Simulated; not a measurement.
# ε₂ of CH₂ClF by PBE, LDA and r²SCAN

CH₂ClF, monoclinic, space group P2₁ (No. 4), a = 5.021 Å, b = 4.148 Å, c = 6.768 Å and β = 108.2°. The same cell was run with PBE, LDA and r²SCAN on 6 × 6 × 4 k-points, for independent particles. The plot shows ε₂ for a field along y.

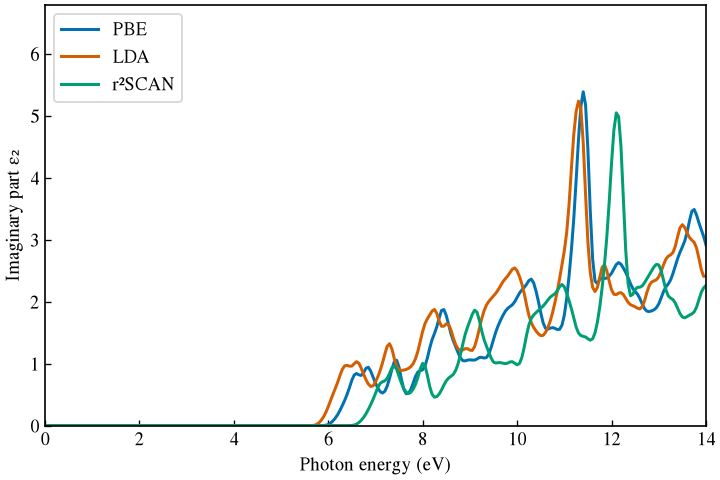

```
functional  smallest vertical gap (eV)  ε∞, field along y  one peak of ε₂ (eV)
       PBE                        6.03               2.37                 11.4
       LDA                        5.80               2.45                 11.3
    r²SCAN                        6.61               2.27                 12.1
```

r²SCAN opens the widest vertical gap, 6.61 eV, 0.81 eV more than LDA, and has the lowest ε∞. Moved up by 0.80 eV, the curve of LDA stays within 14 % of the tallest peak from that of r²SCAN. Small bumps can be left over from the k-mesh. No excitons are included, and in a crystal with so wide a gap they dominate the measured onset. Local fields are left out. All of these functionals as a rule give too small a gap.

Values given without a source come from calculations.

What the underlying runs cost (SCF and optical response, H2CClF, 10 atoms, k-mesh 5×6×4, dense mesh 6×6×4), all on 4 threads of Arm Neoverse V1, shared host:

| level | cutoff | wall time |
| --- | --- | --- |
| PBE | 420 eV | 64 s |
| LDA | 420 eV | 65 s |
| r2SCAN | 500 eV | 1.8 min |
